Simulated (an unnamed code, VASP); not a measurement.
# ZnO (zincite) in two plane-wave programs

Wanted: the spread between two codes on one cell, functional and k mesh.

Calculated with the unnamed code; plane waves, with VASP 6.6.1 beside it; single point at PBEsol.

## Step 1: Starting point

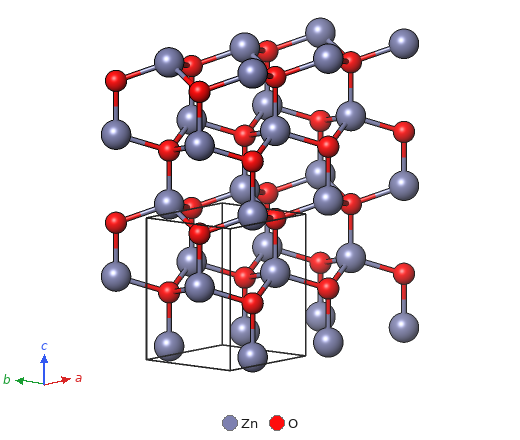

The cell as given, from a free direction (zinc blue, oxygen red). 3×2×2 cells are drawn. Some periodic images of atoms are drawn too.

As a file:

```cif
data_structure
_symmetry_space_group_name_H-M 'P6_3mc'
_symmetry_Int_Tables_number 186
_cell_length_a 3.2493
_cell_length_b 3.2493
_cell_length_c 5.2057
_cell_angle_alpha 90.000
_cell_angle_beta 90.000
_cell_angle_gamma 120.000
_cell_volume 47.60
loop_
_atom_site_label
_atom_site_type_symbol
_atom_site_symmetry_multiplicity
_atom_site_Wyckoff_symbol
_atom_site_fract_x
_atom_site_fract_y
_atom_site_fract_z
_atom_site_occupancy
Zn1 Zn 2 b 0.66667 0.33333 0.00000 1
O1 O 2 b 0.33333 0.66667 0.87901 1
```

## Step 2: unnamed code: single point, PBEsol

The unnamed code runs on its default PAW (the set named soft_2) files.

With cell and atoms fixed, the geometry can't cause a difference; cores, projectors, grids and the points listed under the comparison can.

The input, input.yaml:

```yaml
crystal:
  lattice:
    - [3.249308, 0.0, 0.0]
    - [-1.624654, 2.8139832727, 0.0]
    - [0.0, 0.0, 5.205709]
  atoms:
    - { symbol: Zn, position: [0.6666666667, 0.3333333333, 0.0] }
    - { symbol: Zn, position: [0.3333333333, 0.6666666667, 0.5] }
    - { symbol: O, position: [0.3333333333, 0.6666666667, 0.87901] }
    - { symbol: O, position: [0.6666666667, 0.3333333333, 0.37901] }
hamiltonian:
  xc: pbesol
  pseudopotentials: { kind: paw }
kpoints:
  mp_grid: { grid: [12, 12, 6] }
scf:
  occupations: { method: gaussian, width: 0.05 }
  n_extra_bands: 5
output:
  forces: true
  stress: true
  eigenvalues: true
```

The run is started by

```bash
dft run input.yaml --threads 2 --pin off --max-ram 4608MiB --backend cpu --events-out ev --progress --plain --runs-dir out
```

Numbers of over 12 decimals in the logs are rounded to 6 here.

What it wrote:

```text
scf.n_extra_bands = 5 over 18 filled bands (N_el = 36.0): the run solves 23 bands
Engine: dft, aarch64-unknown-linux-gnu
Pseudopotentials: kind: paw
Pseudopotential: Zn, paw, valence charge 12, recommended cutoff 420 eV (normal), Zn.paw
Pseudopotential: O, paw, valence charge 6, recommended cutoff 420 eV (normal), O.paw
Functional definition: PBEsol
  exchange = pbesol_x
  correlation = pbesol_c
Crystal: 4 atoms, lattice volume = 47.598 Å³
Basis set: ecut = 420 eV, 941 PW (Γ), exchange–correlation on 48×48×72 points (8 copies of the dense FFT grid, shifted against one another)
Bands: 23, of which v1, the nominal top of the filled ones, is band 18 counted from 1 (17 counted from 0)
Symmetry: 12 space group operations
Space group: P63mc (ITA 186), of the structure as read, at distance tolerance 3.6e-5 Å
k-points: 76 of 864 (time reversal used)
Non-local potential: Zn, projectors of the file, l = 0: 2, l = 1: 2, l = 2: 3, l = 3: 1
Non-local potential: O, projectors of the file, l = 0: 2, l = 1: 2, l = 2: 1
PAW form: soft (Blöchl's): semilocal exchange-correlation on the pseudo side does not see the compensation charge
PAW frozen core: Zn, regenerated for the run's functional, and the local potential with it (the file was generated under x = pbe(κ = 0.804, μ = 0.219515), c = pbe(β = 0.066725))
PAW frozen core: O, regenerated for the run's functional, and the local potential with it (the file was generated under x = pbe(κ = 0.804, μ = 0.219515), c = pbe(β = 0.066725))
PAW one-centre angular grid: Zn, 590 points (default); XC on 64 Gauss nodes
PAW one-centre angular grid: O, 110 points (default); XC on 64 Gauss nodes
Initial density: superposition of atomic densities (neutral atoms: chi_scale 0, normalization atom), corrected by the library's trained network
Initial wavefunctions: pseudopotential atomic-orbital guess
Functional: x = pbesol(κ = 0.804, μ = 0.123457), c = pbesol(β = 0.046)
SCF iter   1: F=—  HF=-7684.279599 eV  |F-HF|=—  |Δ(HF+E_count)|=         —  Δρ=1.58e-2  dr2=9.59e-2  ethr=1.77e-3  ⟨swp⟩=6.2  Hψ=7891  notcnv=0
preconditioner: auto → Resta (q_TF=auto, 2.604 Å⁻¹)  ε∞=6.9  [insulator: Δε(μ)=0.559 eV  Ē_g=13.278 eV  σ=0.050 eV  W_gap=1.00  n_scr=22 (ndim 8)  ℏωp=32.3 eV  f_vac=0.035  D(μ)=0.00/eV (n_scr^D=0)  ε∞_Penn≈6.9]
SCF iter   2: F=—  HF=-7684.254648 eV  |F-HF|=—  |Δ(HF+E_count)|=   2.50e-2  Δρ=2.15e-3  dr2=1.01e-3  ethr=2.66e-4  ⟨swp⟩=3.0  Hψ=4017  notcnv=0  defer=75
SCF iter   3: F=—  HF=-7684.254643 eV  |F-HF|=—  |Δ(HF+E_count)|=   5.41e-6  Δρ=1.14e-3  dr2=4.72e-4  ethr=2.79e-6  ⟨swp⟩=1.1  Hψ=1768  notcnv=0  defer=76
SCF iter   4: F=—  HF=-7684.254650 eV  |F-HF|=—  |Δ(HF+E_count)|=   7.36e-6  Δρ=4.86e-4  dr2=9.85e-5  ethr=1.31e-6  ⟨swp⟩=1.0  Hψ=1672  notcnv=0  defer=76
SCF iter   5: F=—  HF=-7684.254654 eV  |F-HF|=—  |Δ(HF+E_count)|=   4.20e-6  Δρ=1.64e-4  dr2=8.65e-6  ethr=2.74e-7  ⟨swp⟩=2.0  Hψ=2888  notcnv=0  defer=76
SCF iter   6: F=—  HF=-7684.254654 eV  |F-HF|=—  |Δ(HF+E_count)|=   1.58e-7  Δρ=2.75e-5  dr2=3.09e-7  ethr=2.40e-8  ⟨swp⟩=2.0  Hψ=2888  notcnv=0  defer=76
SCF iter   7: F=-7684.254654 eV  HF=-7684.254654 eV  |F-HF|=5.63e-8  |Δ(HF+E_count)|=   2.14e-8  Δρ=9.04e-6  dr2=3.98e-8  ethr=2.78e-10  ⟨swp⟩=7.9  Hψ=8024  notcnv=0
SCF 1 converged in 7 iterations: F = -7684.254654 eV  dr2 = 3.98e-8
  greatest PAW one-centre occupation: 0.987 electrons in one spin orbital (limit 2), on the Zn atom at site 1 (counted from 0), in its partial waves of l = 2
SCF converged after 7 iterations
Free energy (F): -7684.254654 eV
Harris-Foulkes:  -7684.254654 eV  (|F-HF|=5.63e-8)
Internal energy: -7684.254654 eV  (E = F + TS)
E sigma→0 (E₀):  -7684.254654 eV
Fermi energy:    7.412547 eV
--- Per-component energies (eV) ---
  E_band       = 59.519089
  E_kinetic    = 610.211405
  E_local      = -4002.072126  (includes V_loc(G=0)·N_el)
  E_nonlocal   = 1338.071719
  E_hartree    = 1639.906960
  E_xc         = -414.823333
  E_vxc        = -289.281441  (∫ρ·V_xc dr)
  E_paw        = -3894.624055  (= ΣΔE_a)
  E_vpaw       = -877.235801  (= ΣTr[D̂ρ^β])
  E_aug_tail   = 0.004234  (compensation charges beyond the density's cutoff)
  E_ewald      = -2962.594745
  E_core_change = 1.665286  (= ΣΔE_core)
  E_smearing   = -0.000000  (= −TS)
  E_closure    = -0.000000  (closes the sum)
  Σ components = -7684.254654   (vs F -7684.254654, Δ=0.00e0)
--- Forces (eV/Å), atoms counted from 1 ---
  atom   1  Zn     0.00000000     0.00000000    -0.06165515
  atom   2  Zn     0.00000000    -0.00000000    -0.06165515
  atom   3  O      0.00000000     0.00000000     0.06165864
  atom   4  O      0.00000000    -0.00000000     0.06165864
  max |Σ_I F_I| component: 6.98e-6 eV/Å
--- Stress (GPa, compression-positive) ---
       -2.001132       0.000000      -0.000000
        0.000000      -2.001132      -0.000000
       -0.000000      -0.000000      -0.345427
  P = ⅓ Tr σ = -1.4492 GPa (-14.492 kbar)
--- Band table (eV; the first three rows and the last of 76) ---
  k-point 0: bands = [... 14 lower, 6.2438, 6.9872, 7.0612, 7.0612, 7.7614, 12.1840, 15.2061, 19.8126, ... 1 higher]
  k-point 1: bands = [... 14 lower, 6.2995, 6.4103, 7.0071, 7.0071, 8.4288, 11.9533, 15.4124, 19.8146, ... 1 higher]
  k-point 2: bands = [... 14 lower, 6.4516, 6.4516, 6.8606, 6.8606, 9.4327, 11.3288, 16.0262, 18.4840, ... 1 higher]
  k-point 75: bands = [... 14 lower, 4.3543, 4.3543, 5.8254, 5.8254, 14.9280, 14.9280, 14.9905, 14.9905, ... 1 higher]
```

Elapsed: 7 s, on 2 threads of Arm Neoverse N1, shared host; peak memory 0.38 GiB.

The run ends at a pressure of -1.45 GPa, with forces up to 0.062 eV/Å.

## Step 3: VASP: single point, PBEsol

The same cell, functional, mesh and smearing now go to VASP, with its own data sets and cutoff.

Lines of VASP's logs that name or quote its potential files are left out.

The input, INCAR:

```
SYSTEM = ZnO
PREC = Accurate
ENCUT = 520
EDIFF = 1E-05
NELM = 100
ISMEAR = 0
SIGMA = 0.05
LREAL = .FALSE.
ALGO = Normal
GGA = PS
NBANDS = 24
LORBIT = 11
LWAVE = .FALSE.
LCHARG = .FALSE.
KPAR = 8
```

The input, POSCAR:

```
ZnO
1.0
    3.2493080000      0.0000000000      0.0000000000
   -1.6246540000      2.8139832727      0.0000000000
    0.0000000000      0.0000000000      5.2057090000
Zn O
2 2
Direct
    0.6666666667      0.3333333333      0.0000000000
    0.3333333333      0.6666666667      0.5000000000
    0.3333333333      0.6666666667      0.8790100000
    0.6666666667      0.3333333333      0.3790100000
```

The input, KPOINTS:

```
Automatic mesh
0
Gamma
12 12 6
0 0 0
```

Potentials, in the order of the species: Zn and O (PBE family, release 64).

The run is started by

```bash
mpirun -np 8 vasp_std
```

What it wrote:

```text
[banner, memory and clock lines left out]
running    8 mpi-ranks, on    1 nodes
 distrk:  each k-point on    1 cores,    8 groups
 distr:  one band on    1 cores,    1 groups

 POSCAR found type information on POSCAR ZnO
 POSCAR found :  2 types and       4 ions
|                                                                             |
|           W    W    AA    RRRRR   N    N  II  N    N   GGGG   !!!           |
|           W    W   A  A   R    R  NN   N  II  NN   N  G    G  !!!           |
|           W    W  A    A  R    R  N N  N  II  N N  N  G       !!!           |
|           W WW W  AAAAAA  RRRRR   N  N N  II  N  N N  G  GGG   !            |
|           WW  WW  A    A  R   R   N   NN  II  N   NN  G    G                |
|           W    W  A    A  R    R  N    N  II  N    N   GGGG   !!!           |
|                                                                             |
|     For optimal performance we recommend to set                             |
|       NCORE = 2 up to number-of-cores-per-socket                            |
|     NCORE specifies how many cores store one orbital (NPAR=cpu/NCORE).      |
|     This setting can greatly improve the performance of VASP for DFT.       |
|     The default, NCORE=1 might be grossly inefficient on modern             |
|     multi-core architectures or massively parallel machines. Do your        |
|     Unfortunately you need to use the default for GW and RPA                |
|     calculations (for HF NCORE is supported but not extensively tested      |
|     yet).                                                                   |
|                                                                             |

|                                                                             |
|               ----> ADVICE to this user running VASP <----                  |
|                                                                             |
|     You enforced a specific xc type in the INCAR file but a different       |
|     [... a line on the potential file left out ...]
|     I HOPE YOU KNOW WHAT YOU ARE DOING!                                     |
|                                                                             |

 LDA part: xc-table for (Slater+PW92), standard interpolation
 POSCAR, INCAR and KPOINTS ok, starting setup
 FFT: planning ... GRIDC
 FFT: planning ... GRID_SOFT
 FFT: planning ... GRID
 WAVECAR not read
 entering main loop
       N       E                     dE             d eps       ncg     rms          rms(c)
DAV:   1     0.283270130070E+03    0.28327E+03   -0.18533E+04  3664   0.218E+03
DAV:   2     0.584924080291E+01   -0.27742E+03   -0.26408E+03  3992   0.424E+02
DAV:   3    -0.217750388010E+02   -0.27624E+02   -0.27405E+02  4200   0.140E+02
DAV:   4    -0.222070952090E+02   -0.43206E+00   -0.43185E+00  4128   0.186E+01
DAV:   5    -0.222097294859E+02   -0.26343E-02   -0.26342E-02  4232   0.139E+00    0.140E+01
DAV:   6    -0.193080260228E+02    0.29017E+01   -0.77661E+00  6384   0.655E+01    0.906E+00
DAV:   7    -0.194510209833E+02   -0.14299E+00   -0.23749E+00  3784   0.169E+01    0.536E+00
DAV:   8    -0.194544301749E+02   -0.34092E-02   -0.59390E-01  5224   0.750E+00    0.162E+00
DAV:   9    -0.194046495308E+02    0.49781E-01   -0.11192E-01  5584   0.637E+00    0.355E-01
DAV:  10    -0.194067495797E+02   -0.21000E-02   -0.41848E-02  3680   0.146E+00    0.120E-01
DAV:  11    -0.194067272592E+02    0.22321E-04   -0.98965E-04  4976   0.398E-01    0.287E-02
DAV:  12    -0.194067548208E+02   -0.27562E-04   -0.66909E-05  4592   0.172E-01    0.204E-02
DAV:  13    -0.194067523992E+02    0.24216E-05   -0.12240E-05  2728   0.972E-02
   1 F= -.19406752E+02 E0= -.19406752E+02  d E =-.389455E-12
```

Parts of OUTCAR (step 3):

```text
ion  position               nearest neighbor table
   1  0.667  0.333  0.000-   4 1.97   3 1.98   3 1.98   3 1.98
   2  0.333  0.667  0.500-   3 1.97   4 1.98   4 1.98   4 1.98
   3  0.333  0.667  0.879-   2 1.97   1 1.98   1 1.98   1 1.98
   4  0.667  0.333  0.379-   1 1.97   2 1.98   2 1.98   2 1.98

  LATTYP: Found a hexagonal cell.
 ALAT       =     3.2493080000
 C/A-ratio  =     1.6020977390

 Subroutine GETGRP returns: Found 12 space group operations
 (whereof  6 operations were pure point group operations)

The static configuration has the point symmetry C_3v.
 The point group associated with its full space group is C_6v.

 Found     76 irreducible k-points:

   k-points           NKPTS =     76   k-points in BZ     NKDIM =     76   number of bands    NBANDS=     24

   dimension x,y,z NGX =    24 NGY =   24 NGZ =   40
   dimension x,y,z NGXF=    48 NGYF=   48 NGZF=   80

   ENCUT  =  520.0 eV  38.22 Ry    6.18 a.u.   6.04  6.04  9.68*2*pi/ulx,y,z

   NELECT =      36.0000    total number of electrons

 k-points in reciprocal lattice and weights: Automatic mesh
   0.00000000  0.00000000  0.00000000       0.001
   0.08333333  0.00000000  0.00000000       0.007
   0.16666667  0.00000000  0.00000000       0.007
   0.25000000  0.00000000  0.00000000       0.007
   0.33333333 -0.00000000  0.00000000       0.007
   0.41666667  0.00000000  0.00000000       0.007
   0.50000000  0.00000000  0.00000000       0.003
   0.08333333  0.08333333  0.00000000       0.007
   0.16666667  0.08333333  0.00000000       0.014
[...]
0.33333333  0.25000000  0.50000000       0.014
   0.33333333  0.33333333  0.50000000       0.002

 average (electrostatic) potential at core
       1 -35.6514       2 -35.6514       3 -73.1900       4 -73.1900

 E-fermi :   1.2642

 k-point     1 :       0.0000    0.0000    0.0000
  band No.  band energies     occupation
    ...
     14       0.2274      2.00000
     15       0.2274      2.00000
     16       0.9741      2.00000
     17       1.0466      2.00000
     18       1.0466      2.00000
     19       1.7308      0.00000
     20       6.1453      0.00000
     21       9.1869      0.00000
     22      13.7635      0.00000
     23      13.7635      0.00000
    ...

 k-point     2 :       0.0833    0.0000    0.0000
  band No.  band energies     occupation
    ...
     14      -0.0317      2.00000
     15       0.1323      2.00000
     16       0.5454      2.00000
     17       0.9272      2.00000
     18       0.9969      2.00000
     19       2.3241      0.00000
     20       6.4437      0.00000
     21       9.1802      0.00000
     22      13.0016      0.00000
     23      13.8332      0.00000
    ...

 k-point     3 :       0.1667    0.0000    0.0000
  band No.  band energies     occupation
    ...
     14      -0.6930      2.00000
     15      -0.1258      2.00000
     16      -0.0825      2.00000
     17       0.7831      2.00000
     18       0.8563      2.00000
     19       3.2339      0.00000
     20       7.1722      0.00000
     21       9.1527      0.00000
     22      11.6934      0.00000
     23      13.4717      0.00000
    ...

  Total       -0.4044183     -0.4044183      0.1111758      0.0000000      0.0000000      0.0000000
  in kB      -13.6128503    -13.6128503      3.7422133      0.0000000      0.0000000      0.0000000
  external PRESSURE =      -7.8278291 kB  Pullay stress =       0.0000000 kB

  energy-cutoff  :      520.00
  volume of cell :       47.60
      direct lattice vectors                 reciprocal lattice vectors
     3.249308000  0.000000000  0.000000000     0.307757836  0.177684070  0.000000000
    -1.624654000  2.813983273  0.000000000     0.000000000  0.355368139  0.000000000
     0.000000000  0.000000000  5.205709000     0.000000000  0.000000000  0.192096792

 POSITION                                       TOTAL-FORCE (eV/Angst)
 -----------------------------------------------------------------------------------
      1.62465      0.93799      0.00000         0.000000      0.000000     -0.065977
     -0.00000      1.87599      2.60285        -0.000000      0.000000     -0.065977
     -0.00000      1.87599      4.57587        -0.000000      0.000000      0.065977
      1.62465      0.93799      1.97302         0.000000      0.000000      0.065977
 -----------------------------------------------------------------------------------
    total drift:                               -0.000000     -0.000000     -0.000187

  FREE ENERGIE OF THE ION-ELECTRON SYSTEM (eV)
  ---------------------------------------------------
  free  energy   TOTEN  =       -19.4067523992 eV

  energy  without entropy=      -19.4067523992  energy(sigma->0) =      -19.40675240

 total charge
# of ion       s       p       d       tot
------------------------------------------
    1        0.463   0.495   9.903  10.860
    2        0.463   0.495   9.903  10.860
    3        1.544   3.437   0.000   4.981
    4        1.544   3.437   0.000   4.981
--------------------------------------------------
tot          4.014   7.863  19.806  31.683

[... 3 further parts left out ...]
```

The run ends at a pressure of -0.78 GPa, with forces up to 0.066 eV/Å.

## Step 4: Comparison

Known differences besides the PAW data sets themselves: the cutoff is 420 eV in the unnamed code and 520 eV in VASP; the unnamed code makes its cores anew for this functional, VASP keeps those of its PBE data sets; VASP leaves aspherical gradient terms in its spheres out (LASPH is not set), the unnamed code keeps them. Total energies have different zeros and are not compared.

The two programs side by side:

| quantity | unnamed code | VASP | difference |
| --- | --- | --- | --- |
| pressure (GPa) | -1.45 | -0.78 | -0.67 |
| gap on the k mesh (eV) | 0.700 | 0.684 | +0.016 |

Forces (eV/Å; atoms numbered as in POSCAR):

| atom | unnamed code x, y, z | VASP x, y, z |
| --- | --- | --- |
| Zn1 | 0.000, 0.000, -0.062 | 0.000, 0.000, -0.066 |
| Zn2 | 0.000, 0.000, -0.062 | 0.000, 0.000, -0.066 |
| O3 | 0.000, 0.000, 0.062 | 0.000, 0.000, 0.066 |
| O4 | 0.000, 0.000, 0.062 | 0.000, 0.000, 0.066 |

The forces differ by 2.5 meV/Å r.m.s., which is 6.5 % of the r.m.s. force of 0.04 eV/Å (both taken over all components). The unnamed code's pressure holds a Pulay correction of 0.76 GPa; VASP's holds none.

## Step 5: Results

```yaml
r_m_s_force_difference_single_point_pbesol: 2.5 meV/Å
difference_in_pressure_single_point_pbesol: -0.67 GPa
```

The difference in pressure is -0.67 GPa (single point, PBEsol), within the 1 GPa picked in this series as the mark of a large difference. 1 further run on this material is not shown. How closely two codes agree says nothing of how well the functional describes the real material.

[Lines on the potential files, build, host, timing and source positions are cut from VASP's logs without a mark.]

[Logs are printed without paths, hosts, clocks, repeated set-up lines and the standing remarks that a program may print on its own settings, such as how far it seeks lower states.]

[Hosts, paths, dates, database ids (printed as entryN), source tags and the programs' standing remarks are cut or masked in the printed files.]
